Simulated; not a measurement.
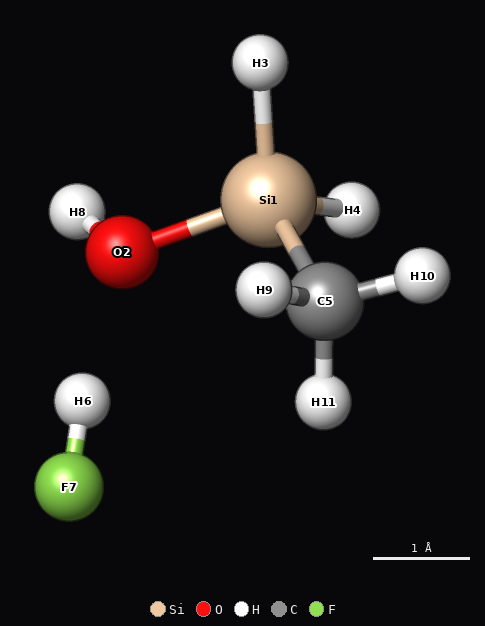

**Figure 1.** The structure (ball-and-stick view, seen at a tilt; atoms are numbered from 1 in the order of the input). Bond lengths as drawn: C–H 1.09 Å, C–Si 1.85 Å, F–H 0.94 Å, H–O 0.96 Å, H–Si 1.49 Å and O–Si 1.67 Å.

**CH7FOSi: single-point calculation**

- system: CH7FOSi
- method: RKS PBE0-D4/def2-TZVPP

The geometry is the reactant side of a reaction. The reaction was set up to form Si1–F7 and O2–H6 and to break Si1–O2 and H6–F7 (atoms counted from 1 in the order of the input); sticks are drawn by distance alone. The geometry comes from this level: PBE0-D4/def2-TZVP.

### Log
```
Functional definition: PBE0
  name "PBE0"
  cite "Adamo & Barone, J. Chem. Phys. 110, 6158 (1999) doi:10.1063/1.478522"
  cite "Perdew, Burke & Ernzerhof, Phys. Rev. Lett. 77, 3865 (1996) doi:10.1103/PhysRevLett.77.3865"
  parent pbe
  parameter a = 0.25
  parameter kappa = 0.804
  parameter beta = 0.06672455060314922
  exchange = (1 - a)*pbe_x(kappa = kappa, mu = beta*pi^2/3) + a*exact_x
  correlation = pbe_c(beta = beta)
1191 factors; their error is unknown
mean field evaluation 1: about -13778.9670 eV, gradient 7.1e1 eV
mean field evaluation 2: about -13771.9109 eV, gradient 9.3e1 eV
mean field evaluation 4: about -13787.8637 eV, gradient 4.4e0 eV
mean field evaluation 8: about -13787.8975 eV, gradient 4.4e-2 eV
mean field evaluation 16: about -13787.9276 eV, gradient 3.9e-5 eV
mean field -13787.92759408 eV, -506.6969932896 hartree, gradient 3.9e-5 eV, S^2 0.000000; 0 other end points of the search recorded, 0 dependent functions left out
reference -13787.92762270 eV, -506.6969943411 hartree; 22, 22 occupied and 211, 211 virtual orbitals, 1191 factors
Total energy: -13788.06732541 eV, -506.7021283211 hartree
```

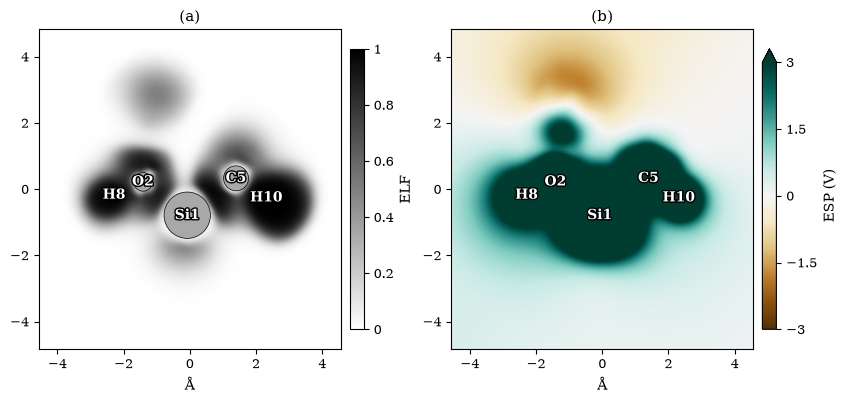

**Figure 2.** (a) electron localisation function; (b) electrostatic potential on the plane of atoms Si1, C5 and H10. Grey discs, where drawn, cover atomic cores. Atoms in the plane: Si, O, C and H. C–Si (1.85 Å): the ELF peaks at about 0.95 between the atoms, which marks a covalent bond. O–H (0.96 Å): the ELF climbs to about 1 towards the hydrogen, as it does in any bond to H; a covalent bond by its length.

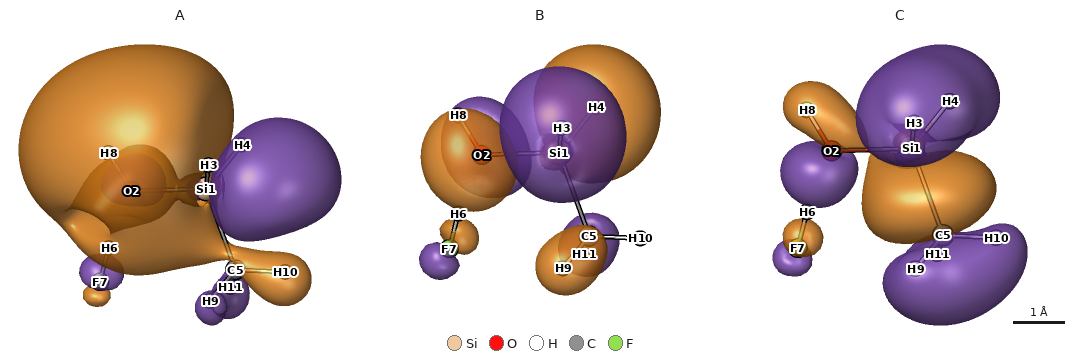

**Figure 3.** Three frontier orbitals at ±0.06 Å⁻³ᐟ² (orange and purple are the two phases). C is the HOMO−1 (−9.44 eV). Its weight (Hirshfeld) is mainly on C5 (35 %), Si1 (25 %) and H3 (10 %). B is the HOMO (−9.12 eV). It lies mainly on Si1 (25 %), O2 (25 %), H4 (20 %) and H3 (20 %). A is the LUMO (−0.09 eV). By Hirshfeld shares it lies mainly on Si1 (40 %), H8 (25 %) and O2 (15 %). The HOMO–LUMO gap is 9.03 eV between the orbital energies.

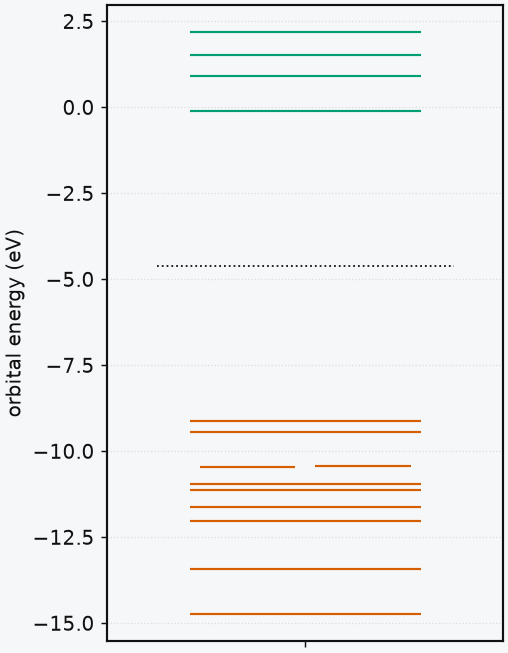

**Figure 4.** Orbital energies near the frontier; the dotted line parts filled from empty levels, and levels within 0.02 eV of each other stand side by side. Highest filled −9.12 eV, lowest empty −0.09 eV, 9.03 eV apart.

The run was set up as follows.

### Input file
```yaml
crystal:
  periodic: [false, false, false]
  atoms:
    - {symbol: Si, position_ang: [-0.114458, -0.513013, -0.865773]}
    - {symbol: O, position_ang: [1.075592, 0.650716, -0.687114]}
    - {symbol: H, position_ang: [0.503715, -1.747603, -1.420060]}
    - {symbol: H, position_ang: [-1.130246, -0.026486, -1.837952]}
    - {symbol: C, position_ang: [-0.825955, -0.771992, 0.820923]}
    - {symbol: H, position_ang: [0.996203, 1.700039, 0.595348]}
    - {symbol: F, position_ang: [0.858569, 2.252412, 1.346368]}
    - {symbol: H, position_ang: [1.558157, 0.932756, -1.465738]}
    - {symbol: H, position_ang: [-0.067638, -1.154958, 1.507218]}
    - {symbol: H, position_ang: [-1.648277, -1.490638, 0.780889]}
    - {symbol: H, position_ang: [-1.205560, 0.168766, 1.225791]}
basis:
  gaussian: {orbitals: def2-TZVPP}
hamiltonian: {xc: pbe0, dispersion: d4}
output: {orbitals: {seedname: orbitals}}
```

Launch command:
```bash
dft run in.yaml --threads 4 --pin off --events-out ev --progress --plain --max-ram 9574MiB
```

### Summary

| quantity | value |
| --- | --- |
| outcome | converged |
| total energy | −13788.0673 eV |
| mean-field energy | −13787.9276 eV |
| dispersion energy | −0.1397 eV |
| SCF solution under orbital rotations | stable |
| HOMO | −9.12 eV |
| LUMO | −0.09 eV |
| hardware | 4 threads of Arm Neoverse V1, 23 GiB of memory available, shared host |
| wall time | 2 s (CPU time 7.3 s) |
| peak memory | 0.5 GiB |
